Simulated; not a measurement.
# Thermal expansion of RbCl

RbCl in the cubic space group Fm3̄m, a = 6.377 Å. Computed with LDA phonons in the quasi-harmonic approximation.

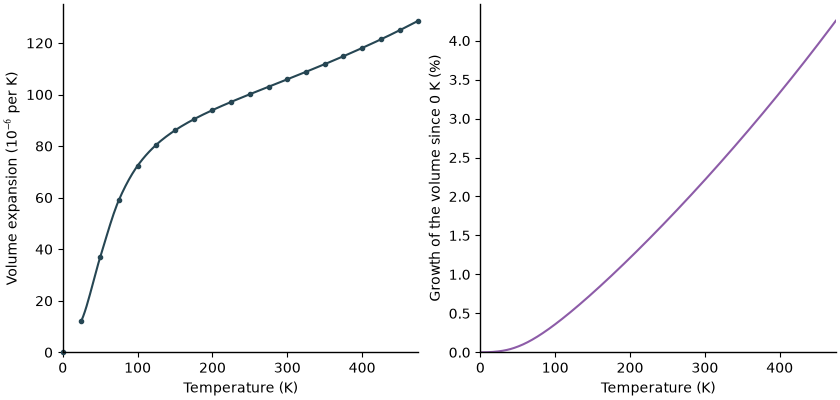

At 300 K the volume grows by 105.9 × 10⁻⁶ per kelvin, which is 35.3 × 10⁻⁶ for a length. From 0 to 475 K the volume grows by 4.26 % in all. These are quasi-harmonic values: phonons at several volumes, no other anharmonic effects.

Measured cost of this study's runs, whether or not they are used above (unnamed code, LDA, RbCl, 2 atoms), all on 8 threads of Arm Neoverse V2, shared host:

| run | k-mesh | cutoff | q-mesh | wall time |
| --- | --- | --- | --- | --- |
| SCF | 6×6×6 | 420 eV | – | 0.33 s |
| cell relaxation | 6×6×6 | 420 eV | – | 1.5 s |
| cell relaxation | 8×8×8 | 420 eV | – | 0.74 s |
| cell relaxation | 8×8×8 | 550 eV | – | 0.93 s |
| DFPT phonons and thermal expansion | 8×8×8 | 550 eV | 4×4×4 | 6.5 min |
